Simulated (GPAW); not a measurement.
## TiC: optical spectrum from first principles

Aim: the dielectric function of TiC, and the optical constants that follow from it. The cell comes from an older database entry, whose edges can differ from later determinations, mostly by under a per cent.

Calculated with GPAW 26.7.0; DFT, LDA, plane-wave PAW (GPAW data sets), scalar-relativistic, RPA, optical limit.

The database entry behind the starting cell differs from later determinations by our own check (0.1 to 0.3 % short, probably kX units), so it need not match the best structure at ambient conditions.

## (1) The structure

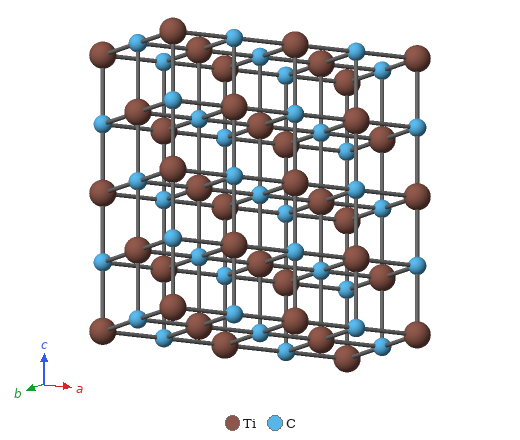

The cell as given, from a free direction (titanium brown, carbon blue). 2×1×2 cells are drawn. This picture shows the conventional cell, with its axes. Some periodic images of atoms are drawn too.

## (2) Ground state

The self-consistent density comes first; it also tells whether there is a gap, which decides the occupations and the need for a Drude term.

This step: DFT, LDA, plane-wave PAW (GPAW data sets), scalar-relativistic, ground state (GPAW 26.7.0).

gs.py

```python
from ase import Atoms
from ase.dft.bandgap import bandgap
from gpaw import GPAW, PW, FermiDirac

atoms = Atoms(['Ti', 'C'],
              cell=[[0.000000000000, 2.159300000000, 2.159300000000],
                    [2.159300000000, 0.000000000000, 2.159300000000],
                    [2.159300000000, 2.159300000000, 0.000000000000]],
              scaled_positions=[[0.000000000000, 0.000000000000, 0.000000000000],
                                [0.500000000000, 0.500000000000, 0.500000000000]],
              pbc=[True, True, True])
atoms.calc = GPAW(mode=PW(500), xc='LDA', kpts={'size': (9, 9, 9), 'gamma': True},
                  occupations=FermiDirac(0.05), maxiter=150, txt='gs.txt')
print('energy (eV)', atoms.get_potential_energy())
print('Fermi level (eV)', atoms.calc.get_fermi_level())
print('valence electrons', atoms.calc.get_number_of_electrons())
print('gap (eV)', bandgap(atoms.calc, output=None)[0])
print('direct gap (eV)', bandgap(atoms.calc, direct=True, output=None)[0])
atoms.calc.write('gs.gpw')
```

Launch:

```sh
OMP_NUM_THREADS=1 python gs.py
```

Numbers of over 12 decimals in the logs are rounded to 6 here.

The log of the run:

```text
__  _  _
 | _ |_)|_||  |
 |__||  | ||/\| - 26.7.0

Versions:
  Python: 3.12.14
  ASE:    3.29.0
  Numpy:  2.5.5
  Scipy:  1.18.1
  Libxc:  7.0.0

Input parameters:
  mode=PW(ecut=500.0),
  kpts=MonkhorstPack(size=(9, 9, 9), gamma=True),
  maxiter=150,
  occupations=Occupations(name='fermi-dirac', width=0.05, fixmagmom=False),
  xc=XC(name='LDA')

Diagonalizing LCAO Hamiltonian
Converting LCAO to pw mode

              C

       Ti

Atoms  # Å, Bohr magnetons
|   | symbol |        x |        y |        z |    initial magnetic moments |
| 0 |     Ti | 0.000000 | 0.000000 | 0.000000 | ( 0.0000,  0.0000,  0.0000) |
| 1 |      C | 2.159300 | 2.159300 | 2.159300 | ( 0.0000,  0.0000,  0.0000) |

Unit cell  # Å
| periodic |        x |        y |        z |  lengths |    angles |
|      yes | 0.000000 | 2.159300 | 2.159300 | 3.053711 | 60.000000 |
|      yes | 2.159300 | 0.000000 | 2.159300 | 3.053711 | 60.000000 |
|      yes | 2.159300 | 2.159300 | 0.000000 | 3.053711 | 60.000000 |

Number of symmetries: 48
Symmetry operations  # r_c * U_cc + t_c -> r_c
|    | kind |            matrix            |
|  0 |  σ   |  1, 0, 0,  1, 0,-1,  1,-1, 0 |
|  1 |  C2  |  1, 0, 0,  1,-1, 0,  1, 0,-1 |
|  2 |  E   |  1, 0, 0,  0, 1, 0,  0, 0, 1 |
|  3 |  σ   |  1, 0, 0,  0, 0, 1,  0, 1, 0 |
|  4 |  C4  |  1, 0,-1,  1, 0, 0,  1,-1, 0 |
|  5 |  S6  |  1, 0,-1,  1,-1, 0,  1, 0, 0 |
|  6 |  σ   |  1, 0,-1,  0, 1,-1,  0, 0,-1 |
|  7 |  C3  |  1, 0,-1,  0, 0,-1,  0, 1,-1 |
|  8 |  S6  |  1,-1, 0,  1, 0, 0,  1, 0,-1 |
|  9 |  C4  |  1,-1, 0,  1, 0,-1,  1, 0, 0 |
| 10 |  C3  |  1,-1, 0,  0,-1, 1,  0,-1, 0 |
| 11 |  σ   |  1,-1, 0,  0,-1, 0,  0,-1, 1 |
| 12 |  σ   |  0, 1, 0,  1, 0, 0,  0, 0, 1 |
| 13 |  C4  |  0, 1, 0,  0, 1,-1, -1, 1, 0 |
| 14 |  C3  |  0, 1, 0,  0, 0, 1,  1, 0, 0 |
| 15 |  S6  |  0, 1, 0, -1, 1, 0,  0, 1,-1 |
| 16 |  C2  |  0, 1,-1,  1, 0,-1,  0, 0,-1 |
| 17 |  σ   |  0, 1,-1,  0, 1, 0, -1, 1, 0 |
| 18 |  S4  |  0, 1,-1,  0, 0,-1,  1, 0,-1 |
| 19 |  C4  |  0, 1,-1, -1, 1, 0,  0, 1, 0 |
| 20 |  C3  |  0, 0, 1,  1, 0, 0,  0, 1, 0 |
| 21 |  σ   |  0, 0, 1,  0, 1, 0,  1, 0, 0 |
| 22 |  S6  |  0, 0, 1,  0,-1, 1, -1, 0, 1 |
| 23 |  C4  |  0, 0, 1, -1, 0, 1,  0,-1, 1 |
| 24 |  S4  |  0, 0,-1,  1, 0,-1,  0, 1,-1 |
| 25 |  C3  |  0, 0,-1,  0, 1,-1,  1, 0,-1 |
| 26 |  C2  |  0, 0,-1,  0,-1, 0, -1, 0, 0 |
| 27 |  S6  |  0, 0,-1, -1, 0, 0,  0,-1, 0 |
| 28 |  S4  |  0,-1, 1,  1,-1, 0,  0,-1, 0 |
| 29 |  C4  |  0,-1, 1,  0, 0, 1, -1, 0, 1 |
| 30 |  C2  |  0,-1, 1,  0,-1, 0,  1,-1, 0 |
| 31 |  σ   |  0,-1, 1, -1, 0, 1,  0, 0, 1 |
| 32 |  C3  |  0,-1, 0,  1,-1, 0,  0,-1, 1 |
| 33 |  S6  |  0,-1, 0,  0, 0,-1, -1, 0, 0 |
| 34 |  S4  |  0,-1, 0,  0,-1, 1,  1,-1, 0 |
| 35 |  C2  |  0,-1, 0, -1, 0, 0,  0, 0,-1 |
| 36 |  C2  | -1, 1, 0,  0, 1, 0,  0, 1,-1 |
| 37 |  S6  | -1, 1, 0,  0, 1,-1,  0, 1, 0 |
| 38 |  S4  | -1, 1, 0, -1, 0, 1, -1, 0, 0 |
| 39 |  C3  | -1, 1, 0, -1, 0, 0, -1, 0, 1 |
| 40 |  S6  | -1, 0, 1,  0, 0, 1,  0,-1, 1 |
| 41 |  C2  | -1, 0, 1,  0,-1, 1,  0, 0, 1 |
| 42 |  C3  | -1, 0, 1, -1, 1, 0, -1, 0, 0 |
| 43 |  S4  | -1, 0, 1, -1, 0, 0, -1, 1, 0 |
| 44 |  C2  | -1, 0, 0,  0, 0,-1,  0,-1, 0 |
| 45 |  i   | -1, 0, 0,  0,-1, 0,  0, 0,-1 |
| 46 |  σ   | -1, 0, 0, -1, 1, 0, -1, 0, 1 |
| 47 |  C2  | -1, 0, 0, -1, 0, 1, -1, 1, 0 |

BZ-sampling:
  Number of BZ points: 729
  Number of IBZ points: 35

  Monkhorst-Pack size: [9, 9, 9]
  Monkhorst-Pack shift: [0, 0, 0]

K-points  # in reciprocal-cell coordinates
|     |                                coordinates |     weight |
|   0 | (  0.00000000,   0.00000000,   0.00000000) | 0.00137174 |
|   1 | (  0.11111111,   0.11111111,   0.00000000) | 0.00823045 |
|   2 | (  0.11111111,   0.11111111,   0.11111111) | 0.01097394 |
|   3 | (  0.22222222,   0.11111111,   0.11111111) | 0.01646091 |
|   4 | (  0.22222222,   0.22222222,   0.00000000) | 0.00823045 |
|   5 | (  0.22222222,   0.22222222,   0.11111111) | 0.03292181 |
|   6 | (  0.22222222,   0.22222222,   0.22222222) | 0.01097394 |
|   7 | (  0.33333333,   0.22222222,   0.11111111) | 0.03292181 |
|   8 | (  0.33333333,   0.22222222,   0.22222222) | 0.03292181 |
|   9 | (  0.33333333,   0.33333333,  -0.33333333) | 0.01646091 |
| ... |                                            |            |
|  34 | (  0.44444444,   0.44444444,   0.44444444) | 0.01097394 |

Plane wave coefficients: 531
Cutoff: 500.0 eV

Spin-components: 1 (collinear spins)
Bands:           14
Projectors:      11
Spin-degeneracy: 2
Datatype:        complex128

Parallelization:
  kpt:    1
  domain: 1
  band:   1

Density:
  Valence electrons: 16.0
  Components: 1
  Grid points: [16 16 16]
  Charge: 0.0  # |e|

Potential:
  Grid points: [16 16 16]

species:
  Ti:
    name:    Titanium
    id:
    Z:       22.0
    valence: 12
    core:    10
    charge:  0.0  # [|e|]
    compensation charges:
      type: gauss
      rc: 0.38  # [Å]
      lmax: 2
    cutoffs:
      filter: 2.23  # [Å]
      core: 1.02  # [Å]
    projectors
    | kind |    occ | energy [eV] | rcut [Å] |
    |   3s |  2.000 |     -62.257 |    1.270 |
    |   4s |  2.000 |      -4.593 |    1.270 |
    |   3p |  6.000 |     -38.791 |    1.058 |
    |   4p |  0.000 |      -1.536 |    1.058 |
    |   3d |  2.000 |      -4.463 |    1.058 |
    |    d |        |      22.748 |    1.058 |

    Using partial waves for Ti as LCAO basis

  C:
    name:    Carbon
    id:
    Z:       6.0
    valence: 4
    core:    2
    charge:  0.0  # [|e|]
    compensation charges:
      type: gauss
      rc: 0.20  # [Å]
      lmax: 2
    cutoffs:
      filter: 1.14  # [Å]
      core: 1.14  # [Å]
    projectors
    | kind |    occ | energy [eV] | rcut [Å] |
    |   2s |  2.000 |     -13.639 |    0.635 |
    |   2p |  2.000 |      -5.414 |    0.635 |
    |    s |        |      13.573 |    0.635 |
    |    p |        |      21.797 |    0.635 |
    |    d |        |       0.000 |    0.635 |

    Using partial waves for C as LCAO basis

Reference energy: -24192.751597  # eV

eigensolver:
  PPCG
  Converge bands: occupied
  niter=2

density mixing:
  MSR1-Mixer
  Pratt-step length: 0.05
  Maximum mixing coefficient: 0.75
  Old densities: 10
  SVD Regularization: 0.005
  Good broyden scale: 1.0
  Trust region scale: 1.0
  Backstep threshold: 4.0
  History deletion threshold: 6.0
  Fourier metric: weight=20.0, sigma=0.015

occupation numbers:
  Fermi-Dirac:
    width: 0.0500  # eV

poisson solver:
  ecut: 4000.0  # eV

xc functional:
  name: None

convergence criteria:
- Maximum [total energy] change in last 3 cyles: 0.0005 eV / valence electron
- Maximum integral of absolute [dens]ity change: 0.0001 electrons / valence electron
- Maximum integral of absolute [eigenst]ate change: 4e-08 eV^2 / valence electron
maximum number of iterations: 150

SCF iterations
|iter     |      energy | eigst |  dens |
|iter:   1||  -21.650803 | -0.54 |       |
|iter:   2||  -20.803428 | -2.08 | -0.79 |
|iter:   3||  -19.399225 | -0.93 | -0.88 |
|iter:   4||  -19.387043 | -2.52 | -1.59 |
|iter:   5||  -19.393909 | -3.49 | -1.81 |
|iter:   6||  -19.393519c| -3.86 | -2.46 |
|iter:   7||  -19.393533c| -6.00 | -3.55 |
|iter:   8||  -19.393538c| -6.96 | -3.79 |
|iter:   9||  -19.393538c| -8.04c| -4.62c|

Converged in 9 steps
SCF loop duration: 6.301 s (0.700 s/step)
Energy contributions relative to reference atoms: (reference = -24192.751597)

Energy contributions:
  Kinetic:          15.600886
  Coulomb:         -16.655767
  Zero:              0.014656
  External:          0.000000
  Xc:              -18.351925
  Entropy:          -0.002775
  Spinorbit:         0.000000
  ----------------------------
  Free energy:     -19.394925
  Extrapolated:    -19.393538

dipole moment: (-13.853375, -13.853375, -13.853375)  # |e|*Ang

Fermi level: 9.986
Eigenvalues  # (at kpt = [0.000, 0.000, 0.000])
| band index |      eig [eV] | occ [0-2] |
|          0 |       -45.924 |     2.000 |
|          1 |       -22.267 |     2.000 |
|          2 |       -22.267 |     2.000 |
|          3 |       -22.267 |     2.000 |
|          4 |        -2.254 |     2.000 |
|          5 |        10.648 |     0.000 |
|          6 |        10.648 |     0.000 |
|          7 |        10.648 |     0.000 |
|          8 |        11.698 |     0.000 |
|          9 |        11.698 |     0.000 |
|         10 |        11.698 |     0.000 |
|         11 |        11.755 |     0.000 |
|         12 |        11.755 |     0.000 |
|         13 |        20.729 |     0.000 |

No gap
No difference between direct/indirect transitions

--- standard output ---
energy (eV) -19.393538
Fermi level (eV) 9.986361
valence electrons 16.0
gap (eV) 0.0
direct gap (eV) 0.0
```

Elapsed: 9.8 s, on 1 thread of Arm Neoverse N1, shared host; peak memory 0.13 GiB.

This step gave:

| Property | Result |
| --- | --- |
| energy | -19.39 eV |
| Fermi energy | 9.986 eV |
| electrons | 16 |

There are states at the Fermi level within the smearing, so the occupations stay smeared and the carriers get a Drude term.

## (3) Bands for the response

The response needs many more empty bands than the density does.

This step: DFT, LDA, plane-wave PAW (GPAW data sets), scalar-relativistic, bands at fixed density (GPAW 26.7.0).

nscf.py

```python
from ase.dft.bandgap import bandgap
from gpaw import GPAW, FermiDirac

calc = GPAW('gs.gpw').fixed_density(kpts={'size': (24, 24, 24), 'gamma': True}, nbands=27, convergence={'bands': 21},
                                    occupations=FermiDirac(0.05), txt='nscf.txt')
print('gap (eV)', bandgap(calc, output=None)[0])
print('direct gap (eV)', bandgap(calc, direct=True, output=None)[0])
print('top band over the Fermi level (eV)', min(calc.get_eigenvalues(kpt=k)[20] for k in range(len(calc.get_ibz_k_points()))) - calc.get_fermi_level())
calc.write('full.gpw', mode='all')
```

Launch:

```sh
OMP_NUM_THREADS=1 python nscf.py
```

The log of the run:

```text
Diagonalizing LCAO Hamiltonian
Converting LCAO to pw mode
convergence criteria:
- Maximum integral of absolute [eigenst]ate change: 4e-08 eV^2 / valence electron
maximum number of iterations: 150

SCF iterations
|iter     |      energy | eigst |  dens |
|iter:   1||             | +2.16 |       |
|iter:   2||             | +0.30 |       |
|iter:   3||             | -1.53 |       |
|iter:   4||             | -3.28 |       |
|iter:   5||             | -5.04 |       |
|iter:   6||             | -6.72 |       |
|iter:   7||             | -7.79c|       |
SCF steps: 7
  __  _  _
 | _ |_)|_||  |
 |__||  | ||/\| - 26.7.0

Versions:
  Python: 3.12.14
  ASE:    3.29.0
  Numpy:  2.5.5
  Scipy:  1.18.1
  Libxc:  7.0.0

Input parameters:
  mode=PW(ecut=500.0),
  convergence={'bands': 21},
  gpts=array([16, 16, 16]),
  kpts=MonkhorstPack(size=(24, 24, 24), gamma=True),
  maxiter=150,
  nbands=27,
  occupations=Occupations(name='fermi-dirac', width=0.05, fixmagmom=False),
  parallel={},
  xc=XC(name='LDA')

--- standard output ---
gap (eV) 0.0
direct gap (eV) 0.0
top band over the Fermi level (eV) 27.199973
```

It took 1.8 min on 1 thread; peak memory 0.28 GiB.

## (4) Dielectric function, RPA

Transitions between filled and empty bands, summed over the zone, give the optical response, so mesh, band count and broadening shape it.

The induced potential is part of this response.

This step: DFT, LDA, plane-wave PAW (GPAW data sets), scalar-relativistic, RPA, optical limit (GPAW 26.7.0).

df.py

```python
from gpaw.response.df import DielectricFunction

df = DielectricFunction('full.gpw', frequencies={'type': 'nonlinear', 'domega0': 0.03, 'omega2': 8},
                        ecut=50,
                        eta=0.15,
                        nbands=21,
                        rate=0.1,
                        txt='df.txt')
for direction in ['x']:
    df.get_dielectric_function(xc='RPA', direction=direction, filename=f'df_{direction}.csv')
```

Launch:

```sh
OMP_NUM_THREADS=1 python df.py
```

The log of the run:

```text
Using integrator: PointIntegrator
NonLinearFrequencyDescriptor(from 0.000 to 89.957 eV, 531 points)
Nonperiodic BCs:  [False False False]
Using integrator: PointIntegrator
NonLinearFrequencyDescriptor(from 0.000 to 89.957 eV, 531 points)
Nonperiodic BCs:  [False False False]
Using integrator: PointIntegrator

Calculating chi0 body with:
    Ground state adapter containing:
    Number of spins: 1
    Number of kpoints: 13824
    Number of irreducible kpoints: 413
    Number of completely occupied states: 5
    Number of partially occupied states: 9

    Linear response parametrization:
    q_c: [0.0, 0.0, 0.0]
    Number of frequency points: 531
    Planewave cutoff: 50.0
    Number of bands: 21
    Number of planewaves: 15
    Broadening (eta): 0.15

Integrating chi0 body.

Symmetries of q_c:
    Direct symmetries (Uq -> q): 48
    Indirect symmetries (TUq -> q): 0
In total 48 allowed symmetries.

413 groups of equivalent kpoints. 97.012442% reduction.

Integral kind: spectral function

Calculating chi0 optical extensions with:
    Ground state adapter containing:
    Number of spins: 1
    Number of kpoints: 13824
    Number of irreducible kpoints: 413
    Number of completely occupied states: 5
    Number of partially occupied states: 9

    Linear response parametrization:
    Number of frequency points: 531
    Planewave cutoff: 50.0
    Number of bands: 21
    Number of planewaves: 15
    Broadening (eta): 0.15
Integrating chi0 head and wings.

Symmetries of q_c:
    Direct symmetries (Uq -> q): 48
    Indirect symmetries (TUq -> q): 0
In total 48 allowed symmetries.

413 groups of equivalent kpoints. 97.012442% reduction.

Integral kind: spectral function wings

Calculating drude chi0 with:
    Number of frequency points:531
    Plasma frequency decay rate: 0.1 eV

    Ground state adapter containing:
    Number of spins: 1
    Number of kpoints: 13824
    Number of irreducible kpoints: 413
    Number of completely occupied states: 5
    Number of partially occupied states: 9

Symmetries of q_c:
    Direct symmetries (Uq -> q): 48
    Indirect symmetries (TUq -> q): 0
In total 48 allowed symmetries.

413 groups of equivalent kpoints. 97.012442% reduction.

Integral kind: intraband
Plasma frequency:
[[3.51-0.j 0.  +0.j 0.  +0.j]
 [0.  +0.j 3.51-0.j 0.  -0.j]
 [0.  -0.j 0.  -0.j 3.51-0.j]]
```

Run time: 30 s. Hardware: 1 thread; peak memory 0.24 GiB.

This step gave:

| Property | Result |
| --- | --- |
| main peak of the optical conductivity above 1 eV, first axis | 6.866 eV |

Some rows of df_x.csv (energy; Re and Im without local fields; Re and Im with them):

```text
0.000000, 1322.475030, -0.000000, 1322.332440, -0.000000
0.651243, -5.217949, 38.616755, -5.235051, 38.544208
1.347938, 5.759354, 18.630038, 5.770005, 18.618619
2.095014, 6.676899, 16.794180, 6.672004, 16.792359
2.898142, 3.340344, 15.245205, 3.353012, 15.259993
3.763875, 1.841910, 12.136242, 1.829241, 12.165059
4.699832, 1.397768, 11.237675, 1.372530, 11.260960
5.714917, -1.848915, 8.318957, -1.844807, 8.278094
6.819608, -1.261895, 9.312300, -1.120743, 9.423190
8.026317, -1.880326, 4.325827, -1.953683, 4.499012
9.349861, -2.195366, 4.074495, -2.374762, 4.286034
10.808071, -1.232145, 1.535157, -1.573356, 1.489716
12.422601, 0.675535, 1.935024, 0.406784, 1.796197
14.220012, -0.492103, 2.612009, -0.499127, 2.364317
16.233242, -0.218742, 1.808604, -0.155805, 1.558098
18.503643, -0.253397, 1.300520, 0.076643, 1.241891
21.083856, -0.248542, 0.580458, -0.322498, 0.909382
24.041937, 0.366909, 0.429769, 0.183336, 0.430713
```

(Part 1 of 2 ends here.)

[Machine, clock and banner lines and Python warnings are left out of the logs.]

[Logs are printed without paths, hosts, clocks, repeated set-up lines and the standing remarks that a program may print on its own settings, such as how far it seeks lower states.]

[Hosts, paths, dates, database ids (printed as entryN), source tags and the programs' standing remarks are cut or masked in the printed files.]
